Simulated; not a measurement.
# MoHS2: the cost of one run

Program: an electronic-structure code. Level of theory: DFT PBE+D3(BJ), scalar-relativistic, plane waves, PAW. These are calculated values, not measurements.

The COD entry's cell or inner coordinates are ideal or old and differ from later refinements, so a difference from it is no clean test against experiment.

6 further runs of the same task are left out: 6 set aside as unsound or not needed.

**1. The structure to begin with**

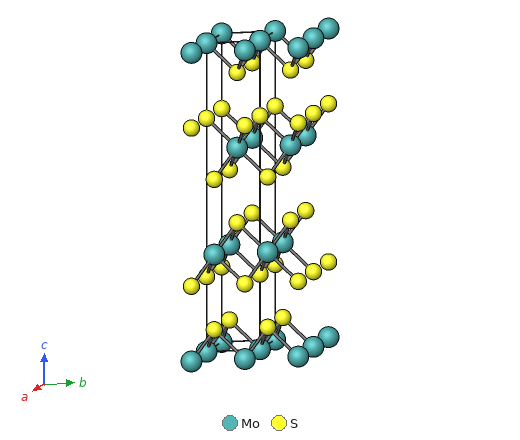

Start, viewed slightly off an axis; molybdenum teal, sulfur yellow. 2×2×1 cells are drawn. Atoms on the faces are drawn again on the opposite ones. The cell drawn here is the conventional one.

Coordinates:

```
Mo S
1.0
     1.56712    0.90477    5.95499
    -1.56712    0.90477    5.95499
     0.00000   -1.80955    5.95499
Mo S
1 2
Direct
  0.00000 0.00000 0.00000
  0.75637 0.75637 0.75637
  0.24363 0.24363 0.24363
```

This cell was relaxed beforehand with the same method: volume 16.89 Å³/atom, gap on the mesh none (metal).

**3. The grid**

Atoms count from 1 in the order of the input.

H is moved over the surface cell; relaxed at each place: the height of the adsorbate's atoms and the top layer of the substrate; the origin of the map has the adsorbate above S3.

- position of H4 along the first surface vector, from above S3: 6 values from 0.000 to 0.833, periodic
- position of H4 along the second surface vector, from above S3: 6 values from 0.000 to 0.833, periodic

Relaxed at each point: the height of the adsorbate's atoms and the top layer of the substrate. Points are written as (first, second).

The two vectors of the plane (Å): (3.135, 0.000, 0.000); (-1.567, 2.715, 0.000).

(The set-up runs are not shown.)

**4. Point (0/6, 2/6) of the map's two axes**

Input file input.yaml:

```yaml
crystal:
  lattice:
    - [3.134659253, 0.0, 0.0]
    - [-1.5673296265, 2.7146945453, 0.0]
    - [0.0, 0.0, 18.7187883246]
  atoms:
    - { symbol: S, position: [0.0, 0.0, 0.213689045] }
    - { symbol: Mo, position: [0.6666666667, 0.3333333333, 0.2996665203] }
    - { symbol: S, position: [0.3333333333, 0.6666666667, 0.3856439957] }
    - { symbol: H, position: [0.3333333333, 1.0, 0.4331853213], spin: 1.0 }
basis:
  ecutwfc: 420
kpoints:
  mp_grid: { grid: [9, 9, 1] }
hamiltonian:
  xc: pbe
  pseudopotentials: { kind: paw, paw: { folder: soft_1 } }
  dispersion: d3bj
scf:
  occupations: { method: gaussian, width: 0.1 }
output:
  forces: true
  eigenvalues: true
  populations: true
magnetization:
  spin_polarized: true
relax:
  adjacent_minimum: "off"
  f_tol: 0.025
  max_steps: 30
  constraints: [{ sites: [0, 1] }, { sites: [3], fix: xy }]
efield:
  axis: 3
  dipole_correction: true
  ramp_width: 0.04
```

Started as:

```
> dft run input.yaml --threads 1 --pin off --max-ram 3072MiB --backend cpu --events-out ev --progress --plain --runs-dir out
```

What time and memory should one allow on 1 thread of Arm Neoverse N1, shared host?

About 5.8 min, with a peak of 0.51 GiB.
